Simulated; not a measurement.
# NaCl (Fm-3m): V_Na, q = +1

How does the lattice of NaCl (Fm-3m) respond to V_Na at charge +1, and which states lie at the filling edge? The model is a cell of 54 host atoms with 1 Na taken out.

Calculated with an electronic-structure code; plane-wave PAW DFT, PBEsol; relaxation and single points of a defect supercell at fixed charge in a uniform background.

**1. Starting point**

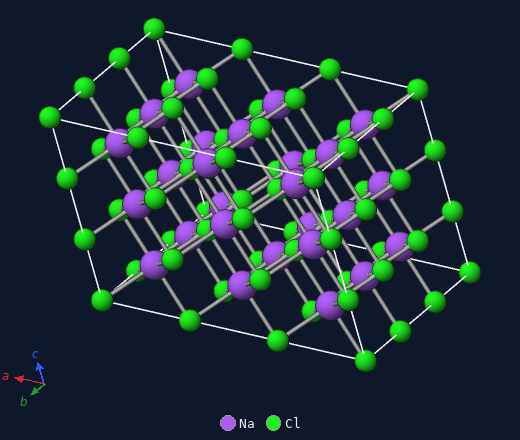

Start, viewed from a free direction; sodium purple, chlorine green. Bonds to atoms that aren't drawn are left out. Some periodic images of atoms are drawn too.

The cell holds 53 atoms: 26 Na and 27 Cl. Its edges and angles: a = 11.883 Å, b = 11.883 Å, c = 11.883 Å, α = 60.0°, β = 60.0°, γ = 60.0°. It derives from NaCl (space group Fm-3m). Nearest the centre at fractional (0.667, 0.667, 0.333): Cl28 at 2.80 Å, Cl44 at 2.80 Å, Cl32 at 2.80 Å, Cl46 at 2.80 Å, Cl34 at 2.80 Å, Cl50 at 2.80 Å, Na35 at 3.96 Å, Na39 at 3.96 Å. The cell carries charge +1.

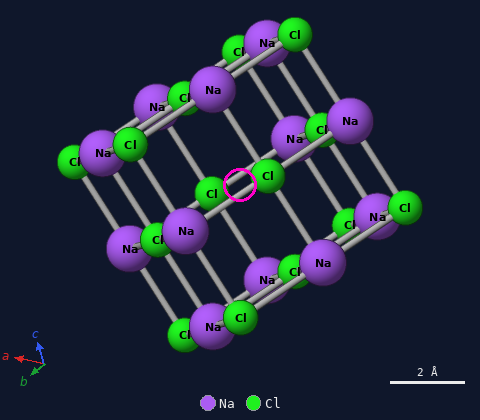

The atoms within 5 Å of the centre. A ring marks the centre wherever it is empty.

Structure file:

```xyz
53
Lattice="0.0000 8.4029 8.4029 8.4029 0.0000 8.4029 8.4029 8.4029 0.0000" Properties=species:S:1:pos:R:3 pbc="T T T"
Na    0.0000    0.0000    0.0000
Cl    2.8010    2.8010    2.8010
Na    2.8010    2.8010    0.0000
Cl    5.6019    5.6019    2.8010
Na    5.6019    5.6019    0.0000
Cl    8.4029    8.4029    2.8010
Na    2.8010    0.0000    2.8010
Cl    5.6019    2.8010    5.6019
Na    5.6019    2.8010    2.8010
Cl    8.4029    5.6019    5.6019
Na    8.4029    5.6019    2.8010
Cl   11.2038    8.4029    5.6019
Na    5.6019    0.0000    5.6019
Cl    8.4029    2.8010    8.4029
Na    8.4029    2.8010    5.6019
Cl   11.2038    5.6019    8.4029
Na   11.2038    5.6019    5.6019
Cl   14.0048    8.4029    8.4029
Na    0.0000    2.8010    2.8010
Cl    2.8010    5.6019    5.6019
Na    2.8010    5.6019    2.8010
Cl    5.6019    8.4029    5.6019
Na    5.6019    8.4029    2.8010
Cl    8.4029   11.2038    5.6019
Na    2.8010    2.8010    5.6019
Cl    5.6019    5.6019    8.4029
Na    5.6019    5.6019    5.6019
Cl    8.4029    8.4029    8.4029
Na    8.4029    8.4029    5.6019
Cl   11.2038   11.2038    8.4029
Na    5.6019    2.8010    8.4029
Cl    8.4029    5.6019   11.2038
Na    8.4029    5.6019    8.4029
Cl   11.2038    8.4029   11.2038
Na   11.2038    8.4029    8.4029
Cl   14.0048   11.2038   11.2038
Na    0.0000    5.6019    5.6019
Cl    2.8010    8.4029    8.4029
Na    2.8010    8.4029    5.6019
Cl    5.6019   11.2038    8.4029
Na    5.6019   11.2038    5.6019
Cl    8.4029   14.0048    8.4029
Na    2.8010    5.6019    8.4029
Cl    5.6019    8.4029   11.2038
Na    5.6019    8.4029    8.4029
Cl    8.4029   11.2038   11.2038
Na    8.4029   11.2038    8.4029
Cl   11.2038   14.0048   11.2038
Na    5.6019    5.6019   11.2038
Cl    8.4029    8.4029   14.0048
Cl   11.2038   11.2038   14.0048
Na   11.2038   11.2038   11.2038
Cl   14.0048   14.0048   14.0048
```

Screening for the image-charge correction: ε∞ = 2.56, ε0 = 6.02, from a response run on this crystal (DFPT, PBEsol) at that run's own cell.

The cell's shortest repeat is 11.9 Å.

Spin is on, and the cell's moment is fixed at 2 μB.

**2. Geometry, PBEsol**

Random displacements of about 0.05 Å break the site symmetry at the start, so that the relaxation can reach a distorted minimum if there is one. Forces are taken at one point at (¼, ¼, ¼). The cell holds 1 electron fewer than the neutral one, with a uniform background that keeps it neutral on the whole. The moment is locked at 2 μB to get this spin state; other moments, where tried, are runs of their own.

Input file qp1_M2.relax/input.yaml:

```yaml
crystal:
  lattice:
    - [0.0, 2.80096063, 2.80096063]
    - [2.80096063, 0.0, 2.80096063]
    - [2.80096063, 2.80096063, 0.0]
  atoms:
    - { symbol: Na, position: [0.0, 0.0, 0.0] }
    - { symbol: Cl, position: [0.5, 0.5, 0.5] }
  supercell: [3, 3, 3]
  defects: [{ vacancy: 50 }]
total_charge: 1
basis:
  ecutwfc: 420
  xc_grid: 2
hamiltonian:
  xc: pbesol
  pseudopotentials: { kind: paw, paw: { folder: soft_1 }, xc_functional: pbe }
kpoints:
  mp_grid: { grid: [1, 1, 1], shift: [0.25, 0.25, 0.25] }
magnetization:
  spin_polarized: true
  initial_magnetization: 2
  spin_locking: { lock_magnetization: hard }
scf:
  occupations: { method: fixed }
  max_iter: 60
output:
  forces: true
  charged_corrections: { epsilon: 2.56, static_epsilon: 6.02 }
relax:
  f_tol: 0.02
  max_steps: 80
  random_displacement: { amplitude: 0.05, seed: 6414 }
checkpoint:
  write: "../qp1_M2.relax.run"
  compress: false
  write_wavefunctions: true
  write_every: 100000
```

The run is started by

```sh
> dft run input.yaml --threads 4 --pin off --max-ram 15073MiB --backend cpu --events-out ev --progress --plain --runs-dir out
```

Numbers of over 12 decimals in the logs are rounded to 6 here.

What it wrote:

```text
[... repeated set-up lines and file paths are left out, and long positions are rounded to six places ...]
Engine: dft, x86_64-unknown-linux-gnu
Pseudopotentials: kind: paw
Pseudopotential: Na, paw, valence charge 9, recommended cutoff 420 eV (normal), soft_1/Na.paw
Pseudopotential: Cl, paw, valence charge 7, recommended cutoff 420 eV (normal), soft_1/Cl.paw
Functional definition: PBEsol
  exchange = pbesol_x
  correlation = pbesol_c
Crystal: 53 atoms, lattice volume = 1186.628 Å³
Basis set: ecut = 420 eV, 23289 PW (Γ), exchange–correlation on 160×160×160 points (8 copies of the dense FFT grid, shifted against one another)
Bands: 265, of which v1, the nominal top of the filled ones, is band 211 counted from 1 (210 counted from 0)
Symmetry: 1 space group operations
k-points: 1
Non-local potential: Na, projectors of the file, l = 0: 3, l = 1: 2, l = 2: 1
Non-local potential: Cl, projectors of the file, l = 0: 2, l = 1: 2, l = 2: 1
PAW form: soft (Blöchl's): semilocal exchange-correlation on the pseudo side does not see the compensation charge
PAW frozen core: Na, regenerated for the run's functional, and the local potential with it (the file was generated under x = pbe(κ = 0.804, μ = 0.219515), c = pbe(β = 0.066725))
PAW frozen core: Cl, regenerated for the run's functional, and the local potential with it (the file was generated under x = pbe(κ = 0.804, μ = 0.219515), c = pbe(β = 0.066725))
PAW one-centre angular grid: Na, 110 points (default); XC on 64 Gauss nodes
PAW one-centre angular grid: Cl, 110 points (default); XC on 64 Gauss nodes
Initial density: superposition of atomic densities (chi_scale 0.1, normalization cell, long waves kept (reshape's long-wave potential 0.26 eV rms))
Starting moments: Σ|m| = 2 μB on 53 of 53 sites
Initial wavefunctions: pseudopotential atomic-orbital guess
Functional: x = pbesol(κ = 0.804, μ = 0.123457), c = pbesol(β = 0.046)
SCF iter   1: F=—  HF=-67139.078676 eV  |F-HF|=—  |Δ(HF+E_count)|=         —  Δρ=4.27e-2 (↑3.63e-2 ↓4.27e-2)  dr2=6.76e1  dr2_m=3.47e-1  M=2.000 μB ∫|m|=2.077 μB  β_m=0.30  ethr=3.10e-3  ⟨swp⟩=6.0  Hψ=1486  notcnv=0  defer=96
preconditioner: auto → Resta (q_TF=auto, 2.296 Å⁻¹)  ε∞=3.0  [insulator: Δε(μ)=0.068 eV  Ē_g=11.269 eV  n_scr=258 (ndim 8)  ℏωp=15.8 eV  f_vac=0.005  ε∞_Penn≈3.0]
spin=Collinear: Resta preconditioning applied to the charge; magnetization (m = ρ↑ − ρ↓) channel mixes plain (no charge-response kernel on spin).
SCF iter   2: F=—  HF=-67119.323084 eV  |F-HF|=—  |Δ(HF+E_count)|=    1.98e1  Δρ=2.67e-2 (↑2.07e-2 ↓2.67e-2)  dr2=2.90e1  dr2_m=3.54e-1  M=2.000 μB ∫|m|=2.081 μB  β_m=0.49  ethr=3.10e-3  ⟨swp⟩=3.0  Hψ=950  notcnv=0  defer=104
SCF iter   3: F=—  HF=-67111.170224 eV  |F-HF|=—  |Δ(HF+E_count)|=    8.15e0  Δρ=1.91e-2 (↑6.39e-3 ↓1.91e-2)  dr2=1.60e1  dr2_m=7.05e-1  M=2.000 μB ∫|m|=2.203 μB  β_m=0.42  ethr=3.10e-3  ⟨swp⟩=3.5  Hψ=1076  notcnv=0  defer=104
SCF iter   4: F=—  HF=-67108.556975 eV  |F-HF|=—  |Δ(HF+E_count)|=    2.61e0  Δρ=1.31e-2 (↑4.37e-3 ↓1.31e-2)  dr2=7.27e0  dr2_m=3.84e-1  M=2.000 μB ∫|m|=2.165 μB  β_m=0.57  ethr=3.10e-3  ⟨swp⟩=2.0  Hψ=651  notcnv=0  defer=104
SCF iter   5: F=—  HF=-67108.133774 eV  |F-HF|=—  |Δ(HF+E_count)|=   4.23e-1  Δρ=1.30e-2 (↑2.85e-3 ↓1.30e-2)  dr2=7.63e0  dr2_m=4.14e-1  M=2.000 μB ∫|m|=2.154 μB  β_m=0.56  ethr=1.72e-3  ⟨swp⟩=2.5  Hψ=679  notcnv=0  defer=104
SCF iter   6: F=—  HF=-67107.902527 eV  |F-HF|=—  |Δ(HF+E_count)|=   2.31e-1  Δρ=1.03e-2 (↑1.64e-3 ↓1.03e-2)  dr2=4.11e0  dr2_m=2.57e-1  M=2.000 μB ∫|m|=2.137 μB  β_m=0.46  ethr=1.72e-3  ⟨swp⟩=3.0  Hψ=589  notcnv=0  defer=104
SCF iter   7: F=—  HF=-67107.674353 eV  |F-HF|=—  |Δ(HF+E_count)|=   2.28e-1  Δρ=7.88e-3 (↑1.26e-3 ↓7.88e-3)  dr2=2.67e0  dr2_m=1.52e-1  M=2.000 μB ∫|m|=2.119 μB  β_m=0.45  ethr=9.75e-4  ⟨swp⟩=1.5  Hψ=498  notcnv=0  defer=104
SCF iter   8: F=—  HF=-67107.486566 eV  |F-HF|=—  |Δ(HF+E_count)|=   1.88e-1  Δρ=4.91e-3 (↑8.85e-4 ↓4.91e-3)  dr2=1.05e0  dr2_m=6.45e-2  M=2.000 μB ∫|m|=2.086 μB  β_m=0.48  ethr=6.32e-4  ⟨swp⟩=1.5  Hψ=505  notcnv=0  defer=104
SCF iter   9: F=—  HF=-67107.451532 eV  |F-HF|=—  |Δ(HF+E_count)|=   3.50e-2  Δρ=6.24e-3 (↑8.02e-4 ↓6.24e-3)  dr2=1.37e0  dr2_m=9.90e-2  M=2.000 μB ∫|m|=2.087 μB  β_m=0.41  ethr=2.49e-4  ⟨swp⟩=3.0  Hψ=668  notcnv=0  defer=104
SCF iter  10: F=—  HF=-67107.395643 eV  |F-HF|=—  |Δ(HF+E_count)|=   5.59e-2  Δρ=2.40e-3 (↑4.50e-4 ↓2.40e-3)  dr2=1.97e-1  dr2_m=1.59e-2  M=2.000 μB ∫|m|=2.069 μB  β_m=0.43  ethr=2.49e-4  ⟨swp⟩=1.5  Hψ=436  notcnv=0  defer=104
SCF iter  11: F=—  HF=-67107.416298 eV  |F-HF|=—  |Δ(HF+E_count)|=   2.07e-2  Δρ=4.79e-3 (↑3.38e-4 ↓4.79e-3)  dr2=9.60e-1  dr2_m=6.08e-2  M=2.000 μB ∫|m|=2.086 μB  β_m=0.31  ethr=4.67e-5  ⟨swp⟩=2.0  Hψ=590  notcnv=0  defer=104  recentre
SCF iter  12: F=—  HF=-67107.393280 eV  |F-HF|=—  |Δ(HF+E_count)|=   2.30e-2  Δρ=2.46e-3 (↑3.17e-4 ↓2.46e-3)  dr2=2.32e-1  dr2_m=1.65e-2  M=2.000 μB ∫|m|=2.071 μB  β_m=0.31  ethr=4.67e-5  ⟨swp⟩=2.0  Hψ=449  notcnv=0  defer=104
SCF iter  13: F=—  HF=-67107.387916 eV  |F-HF|=—  |Δ(HF+E_count)|=   5.36e-3  Δρ=1.21e-3 (↑1.67e-4 ↓1.21e-3)  dr2=4.65e-2  dr2_m=4.09e-3  M=2.000 μB ∫|m|=2.071 μB  β_m=0.37  ethr=4.67e-5  ⟨swp⟩=1.0  Hψ=435  notcnv=0  defer=103
SCF iter  14: F=—  HF=-67107.387486 eV  |F-HF|=—  |Δ(HF+E_count)|=   4.29e-4  Δρ=1.16e-3 (↑9.38e-5 ↓1.16e-3)  dr2=4.70e-2  dr2_m=3.50e-3  M=2.000 μB ∫|m|=2.073 μB  β_m=0.30  ethr=1.10e-5  ⟨swp⟩=2.5  Hψ=444  notcnv=0  defer=104
SCF iter  15: F=—  HF=-67107.385968 eV  |F-HF|=—  |Δ(HF+E_count)|=   1.52e-3  Δρ=7.06e-4 (↑8.12e-5 ↓7.06e-4)  dr2=1.86e-2  dr2_m=1.37e-3  M=2.000 μB ∫|m|=2.073 μB  β_m=0.27  ethr=1.10e-5  ⟨swp⟩=1.0  Hψ=435  notcnv=0  defer=104
SCF iter  16: F=—  HF=-67107.385760 eV  |F-HF|=—  |Δ(HF+E_count)|=   2.09e-4  Δρ=2.85e-4 (↑6.40e-5 ↓2.85e-4)  dr2=2.29e-3  dr2_m=2.51e-4  M=2.000 μB ∫|m|=2.073 μB  β_m=0.24  ethr=4.41e-6  ⟨swp⟩=1.0  Hψ=435  notcnv=0  defer=103
SCF iter  17: F=—  HF=-67107.386622 eV  |F-HF|=—  |Δ(HF+E_count)|=   8.62e-4  Δρ=1.90e-4 (↑5.18e-5 ↓1.90e-4)  dr2=1.14e-3  dr2_m=1.04e-4  M=2.000 μB ∫|m|=2.073 μB  β_m=0.21  ethr=5.43e-7  ⟨swp⟩=1.0  Hψ=530  notcnv=0  defer=98
SCF iter  18: F=—  HF=-67107.386635 eV  |F-HF|=—  |Δ(HF+E_count)|=   1.33e-5  Δρ=1.61e-4 (↑3.70e-5 ↓1.61e-4)  dr2=9.43e-4  dr2_m=7.48e-5  M=2.000 μB ∫|m|=2.073 μB  β_m=0.19  ethr=2.69e-7  ⟨swp⟩=1.5  Hψ=518  notcnv=0  defer=98
SCF iter  19: F=—  HF=-67107.386630 eV  |F-HF|=—  |Δ(HF+E_count)|=   5.37e-6  Δρ=1.10e-4 (↑2.66e-5 ↓1.10e-4)  dr2=4.55e-4  dr2_m=3.56e-5  M=2.000 μB ∫|m|=2.073 μB  β_m=0.29  ethr=2.24e-7  ⟨swp⟩=1.0  Hψ=435  notcnv=0  defer=99
[...]
SCF iter   7: F=—  HF=-67107.603556 eV  |F-HF|=—  |Δ(HF+E_count)|=   1.09e-4  Δρ=7.65e-5 (↑3.12e-5 ↓7.65e-5)  dr2=2.81e-4  dr2_m=1.06e-5  M=2.000 μB ∫|m|=2.073 μB  β_m=0.31  ethr=1.17e-7  ⟨swp⟩=2.0  Hψ=713  notcnv=0  defer=95
SCF iter   8: F=—  HF=-67107.603530 eV  |F-HF|=—  |Δ(HF+E_count)|=   2.56e-5  Δρ=3.60e-5 (↑1.46e-5 ↓3.60e-5)  dr2=6.65e-5  dr2_m=2.75e-6  M=2.000 μB ∫|m|=2.073 μB  β_m=0.33  ethr=6.65e-8  ⟨swp⟩=1.0  Hψ=435  notcnv=0  defer=95
SCF iter   9: F=—  HF=-67107.604395 eV  |F-HF|=—  |Δ(HF+E_count)|=   8.65e-4  Δρ=4.03e-5 (↑8.07e-6 ↓4.03e-5)  dr2=6.31e-5  dr2_m=4.05e-6  M=2.000 μB ∫|m|=2.073 μB  β_m=0.25  ethr=1.58e-8  ⟨swp⟩=2.0  Hψ=438  notcnv=0  defer=95
SCF iter  10: F=—  HF=-67107.604393 eV  |F-HF|=—  |Δ(HF+E_count)|=   2.70e-6  Δρ=1.04e-5 (↑6.07e-6 ↓1.04e-5)  dr2=4.04e-6  dr2_m=2.25e-7  M=2.000 μB ∫|m|=2.073 μB  β_m=0.29  ethr=1.50e-8  ⟨swp⟩=1.0  Hψ=435  notcnv=0  defer=95
SCF iter  11: F=—  HF=-67107.604392 eV  |F-HF|=—  |Δ(HF+E_count)|=   8.82e-8  Δρ=6.62e-6 (↑3.43e-6 ↓6.62e-6)  dr2=1.72e-6  dr2_m=1.07e-7  M=2.000 μB ∫|m|=2.073 μB  β_m=0.31  ethr=9.57e-10  ⟨swp⟩=2.0  Hψ=595  notcnv=0  defer=95
SCF iter  12: F=—  HF=-67107.604393 eV  |F-HF|=—  |Δ(HF+E_count)|=   3.68e-8  Δρ=3.61e-6 (↑1.94e-6 ↓3.61e-6)  dr2=4.05e-7  dr2_m=2.94e-8  M=2.000 μB ∫|m|=2.073 μB  β_m=0.37  ethr=4.07e-10  ⟨swp⟩=1.0  Hψ=435  notcnv=0  defer=95
SCF iter  13: F=—  HF=-67107.604393 eV  |F-HF|=—  |Δ(HF+E_count)|=   5.46e-8  Δρ=5.42e-6 (↑1.05e-6 ↓5.42e-6)  dr2=1.22e-6  dr2_m=7.50e-8  M=2.000 μB ∫|m|=2.073 μB  β_m=0.29  ethr=9.60e-11  ⟨swp⟩=2.0  Hψ=542  notcnv=0  defer=95  recentre
SCF iter  14: F=—  HF=-67107.604393 eV  |F-HF|=—  |Δ(HF+E_count)|=   2.70e-8  Δρ=1.97e-6 (↑8.91e-7 ↓1.97e-6)  dr2=1.50e-7  dr2_m=9.37e-9  M=2.000 μB ∫|m|=2.073 μB  β_m=0.27  ethr=9.60e-11  ⟨swp⟩=1.5  Hψ=436  notcnv=0  defer=95
SCF iter  15: F=—  HF=-67107.604393 eV  |F-HF|=—  |Δ(HF+E_count)|=   1.25e-8  Δρ=2.50e-6 (↑4.38e-7 ↓2.50e-6)  dr2=2.67e-7  dr2_m=1.73e-8  M=2.000 μB ∫|m|=2.073 μB  β_m=0.20  ethr=2.37e-11  ⟨swp⟩=3.0  Hψ=1147  notcnv=0
iter 16 did not close the SCF: its close was put off for a magnetic moment that had not settled (scf_convergence_deferred on its scf_iter line)
SCF iter  16: F=-67107.604393 eV  HF=-67107.604393 eV  |F-HF|=3.73e-8  |Δ(HF+E_count)|=   3.64e-9  Δρ=1.09e-6 (↑3.11e-7 ↓1.09e-6)  dr2=4.76e-8  dr2_m=3.32e-9  M=2.000 μB ∫|m|=2.073 μB  β_m=0.34  ethr=2.37e-11  ⟨swp⟩=1.0  Hψ=973  notcnv=0
SCF iter  17: F=-67107.604393 eV  HF=-67107.604393 eV  |F-HF|=3.20e-9  |Δ(HF+E_count)|=  8.73e-10  Δρ=3.31e-7 (↑1.16e-7 ↓3.31e-7)  dr2=4.53e-9  dr2_m=3.11e-10  M=2.000 μB ∫|m|=2.073 μB  ethr=1.13e-11  ⟨swp⟩=1.0  Hψ=973  notcnv=0
SCF 4 converged in 17 iterations: F = -67107.604393 eV  dr2 = 4.53e-9
relax step   4: F+E_penalty+E_count = -67107.60439256 eV  Δ(F+E_penalty+E_count) = -9.862e-4 eV  max|allowed force component| = 7.609e-3 eV/Å  Δτ_max = 0.0117 Å  (17 SCF iters, accepted)
NSCF: frozen V_eff on 1 k-points
the search or the solves at the SCF's close seem to have found levels that the self-consistency loop had missed (the run counts 3). By its estimate they hold under 1e-12 electrons; where the run keeps them, the occupations were computed again with them
SCF converged after 17 iterations
Stability checked in part: among states of this total moment the steps that led to this state did not find it unstable. No probe was made; neither looks for a lower state of another moment (fixed_total_moment; see scf.lower_state_search)
Magnetization: 2.0000 μB (212.0000 up, 210.0000 down)
Absolute magnetization: 2.0744 μB (∫|ρ↑−ρ↓|, with the PAW one-centre terms)
Spin contamination: 0.0006 ħ² per cell (⟨S²⟩ above its minimum at these occupations)
Per-site moments (μB) at R_I (Å): [(0.000629981, 1.128071), (0.059875, 1.154790), (8.573600371472072e-5, 1.154773), [... 50 left out ...]
Free energy (F): -67107.604393 eV
Harris-Foulkes:  -67107.604393 eV  (|F-HF|=3.20e-9)
Internal energy: -67107.604393 eV  (E = F + TS)
E sigma→0 (E₀):  -67107.604393 eV
Fermi energy:    0.934579 (↑ 0.882704, ↓ 0.934579) eV
--- Per-component energies (eV) ---
  E_band       = -6130.852910
  E_kinetic    = 7074.188380
  E_local      = -44347.194150  (includes V_loc(G=0)·N_el)
  E_nonlocal   = 8100.659229
  E_hartree    = 15015.291778
  E_xc         = -3824.593006
  E_vxc        = -4364.474021  (∫ρ·V_xc dr)
  E_paw        = -24695.127972  (= ΣΔE_a)
  E_vpaw       = -2624.619440  (= ΣTr[D̂ρ^β])
  E_aug_tail   = 0.003503  (compensation charges beyond the density's cutoff)
  E_ewald      = -24434.371864
  E_core_change = 3.539709  (= ΣΔE_core)
  E_smearing   = -0.000000  (= −TS)
  E_closure    = 0.000000  (closes the sum)
  E_deformation_potential = 10.017743  (in the stress; not in F)
  Σ components = -67107.604393   (vs F -67107.604393, Δ=0.00e0)
--- Forces (eV/Å), atoms counted from 1 ---
  atom   1  Na     0.00051780    -0.00040659    -0.00648802
  atom   2  Cl    -0.00437342    -0.00353363     0.00064246
  [... 25 atoms left out ...]
  atom  28  Cl     0.00018022     0.00033843    -0.00423264
  [... 3 atoms left out ...]
  atom  32  Cl     0.00097553    -0.00287800     0.00024218
  atom  33  Na    -0.00046942    -0.00014948    -0.00034305
  atom  34  Cl     0.00245651    -0.00095054    -0.00068442
  atom  35  Na    -0.00100633    -0.00023342     0.00066605
  [... 8 atoms left out ...]
  atom  44  Cl    -0.00296050     0.00092110     0.00048771
  [... 1 atom left out ...]
  atom  46  Cl    -0.00052265     0.00351592    -0.00051329
  atom  47  Na    -0.00016272    -0.00076856     0.00061755
  [... 2 atoms left out ...]
  atom  50  Cl    -0.00112331    -0.00065813     0.00330229
  [... 1 atom left out ...]
  atom  52  Na     0.00029702     0.00029171     0.00055431
  [... 1 atom left out ...]
  max |Σ_I F_I| component: 1.19e-5 eV/Å
--- Charged-cell corrections in eV (Makov–Payne, q = +1.000 e, ε = 6.020) ---
  F (periodic)     = -67107.604393  (uncorrected; the corrections below are reported, never added to it)
  E_corr1          = +0.326282  (monopole, q²α_M/2εL)
  F Makov-Payne    = -67107.278110  (F + E_corr1; no measured alignment; for a localised charge, not one spread in a band: unchecked)
  no potential alignment in this run, which stands beside a crystal: run the host's input off dft write-host-input, and read the two finished runs by dft place-levels (neither reads a slab, a wire or a sheet, whose cell leaves a vacuum)
--- Band table (eV) ---
  k-point 0 ↑: bands = ["-47.5508", "-47.5489", "-47.5475", "-47.5473", [... 257 left out ...] "10.9043", "10.9044", "10.9115", "10.9689"]
  k-point 0 ↓: bands = ["-47.5509", "-47.5489", "-47.5475", "-47.5472", [... 257 left out ...] "10.9221", "10.9222", "10.9285", "10.9874"]
--- Relaxed structure (4 steps of the walk, 4 accepted, 0 SCFs on fresh bases) ---
  F+E_penalty+E_count = -67107.60439256 eV   max|allowed force component| = 7.609e-3 eV/Å
  atoms:
    - { symbol: Na, position: [0.002515, 0.002289, -0.001623] }
    - { symbol: Cl, position: [0.167370, 0.167200, 0.166436] }
    [... 25 atoms left out ...]
    - { symbol: Cl, position: [0.494808, 0.494665, 0.505159] }
    [... 3 atoms left out ...]
    - { symbol: Cl, position: [0.494765, 0.839629, 0.160062] }
    - { symbol: Na, position: [0.336734, 0.667090, 0.332646] }
    - { symbol: Cl, position: [0.494741, 0.839655, 0.505243] }
    - { symbol: Na, position: [0.337842, 0.667132, 0.662156] }
    [... 8 atoms left out ...]
    - { symbol: Cl, position: [0.839834, 0.494551, 0.160057] }
    [... 1 atom left out ...]
    - { symbol: Cl, position: [0.839811, 0.494591, 0.505140] }
    - { symbol: Na, position: [0.667298, 0.337669, 0.662127] }
    [... 2 atoms left out ...]
    - { symbol: Cl, position: [0.839754, 0.839603, 0.160220] }
    [... 1 atom left out ...]
    - { symbol: Na, position: [0.667328, 0.667098, 0.663226] }
    [... 1 atom left out ...]
```

Run time: 2.2 min. Hardware: 4 threads of Intel Xeon Platinum 8559C (Emerald Rapids), shared host; peak memory 3.4 GiB.

(Part 1 of 2 ends here.)

[Logs are printed without paths, hosts, clocks, repeated set-up lines and the standing remarks that a program may print on its own settings, such as how far it seeks lower states.]

[Hosts, paths, dates, database ids (printed as entryN), source tags and the programs' standing remarks are cut or masked in the printed files.]

[A defect's name tells the site on which it was built; relaxed atoms can leave that site.]

[For some hosts the program warned that the k-mesh of the response run may be too coarse for force constants and the static dielectric constant; such warnings are not shown here.]
